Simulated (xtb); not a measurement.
System: HfTe₃, space group P2_1/m (No. 11).

Input of the run:
```
HfTe3
1.0
    5.9467529013      0.0000000000      0.0000000000
    0.0000000000      3.9845076400      0.0000000000
   -1.4191061618      0.0000000000     10.3215976406
Hf Te
2 6
Direct
    0.7127450800      0.2500000000      0.8409746300
    0.2872549200      0.7500000000      0.1590253700
    0.0976441000      0.2500000000      0.3266707300
    0.9023559000      0.7500000000      0.6733292700
    0.2373762100      0.2500000000      0.9504703700
    0.7626237900      0.7500000000      0.0495296300
    0.5613511200      0.2500000000      0.3200264000
    0.4386488800      0.7500000000      0.6799736000
```

Run as:
```bash
xtb POSCAR --gfnff --grad
# again on the cell scaled to each volume, in the same folder, so with the first run's topology
```

Method: interatomic potential or force field; energies at scaled volumes of the given cell, shape and fractions fixed, counted from the fit's minimum, third-order Birch-Murnaghan fit (xtb 6.7.1).

```csv
setting,value
method,GFN-FF
potentials,GFN FF
```

Predict the energy against volume. The volume takes the values 28.74, 29.35, 29.96, 30.57, 31.18, 31.79, 32.41 Å³/atom.

A third-order Birch–Murnaghan fit gives V0 = 28.95 Å³/atom, B0 = 56.1 GPa and B′ = 5.2. The energy rises from 0.32 meV/atom at volume 28.74 Å³/atom to 57.14 meV/atom at 32.41 Å³/atom.

| volume (Å³/atom) | energy (meV/atom) |
| --- | --- |
| 28.74 | 0.32 |
| 29.35 | 0.83 |
| 29.96 | 5.73 |
| 30.57 | 14.24 |
| 31.18 | 25.79 |
| 31.79 | 40.11 |
| 32.41 | 57.14 |

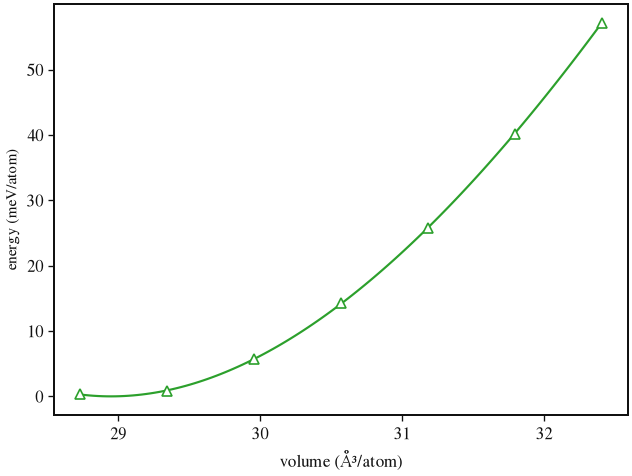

Keep in mind: periodic GFN-FF energy per atom depends on the supercell; shape and atomic fractions are frozen while scaling, which makes layered, chain and framework solids too stiff.

Timing: the xtb run behind this needed 0.81 s on one thread of Intel Xeon at 2.5 GHz (Skylake/Cascade Lake). The host was shared, so the time is rough.
